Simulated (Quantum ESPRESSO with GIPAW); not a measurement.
# Reading a static ³¹P powder pattern: Zn₂P₂O₇

Zn₂P₂O₇, monoclinic, space group C2/m (No. 12). Shieldings were computed by the GIPAW method with PBEsol in Quantum ESPRESSO, after the atoms had been relaxed in the given cell. Shifts (zero: 85 % H₃PO₄ in water) follow from the shieldings by a line fitted to 5 measured values of other solids, which scatter about it by 0.8 ppm. The plot shows what the P site would give in a powder that doesn't spin, from the shielding tensor alone; couplings to other nuclei are left out, and 1.7 ppm of broadening is added. The tensor is scaled by the slope of the line, as the shift is.

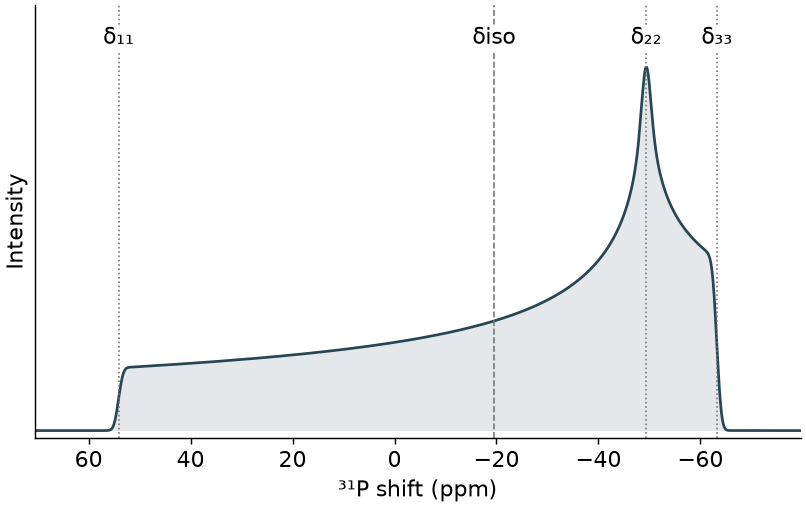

Each P atom has four O at 1.54 to 1.59 Å, one of them bridging. The pattern begins at δ₁₁ = 54.1 ppm, peaks at δ₂₂ = −49.4 ppm and ends at δ₃₃ = −63.2 ppm: the shifts with the field along each of the tensor's own axes. The span is 117.3 ppm and the skew −0.76. Fast spinning at the magic angle would gather all this into one line at the mean, −19.5 ppm. Whether Zn₂P₂O₇ takes this structure at room conditions isn't tested here.

Measured cost of this study's runs, whether or not they are used above (PBEsol, Zn2P2O7, 11 atoms, k-mesh 4×4×4, cutoff 55 Ry), all on 4 MPI ranks of Arm Neoverse V2, shared host:

| program | run | wall time |
| --- | --- | --- |
| Quantum ESPRESSO's pw.x | SCF | 2.4 min |
| Quantum ESPRESSO's gipaw.x | NMR shieldings | 18 min |

Each time is that of one step. Some steps read the files of earlier runs, which need not all be listed here.

[This study's Quantum ESPRESSO runs used a patched development version (8.0dev).]
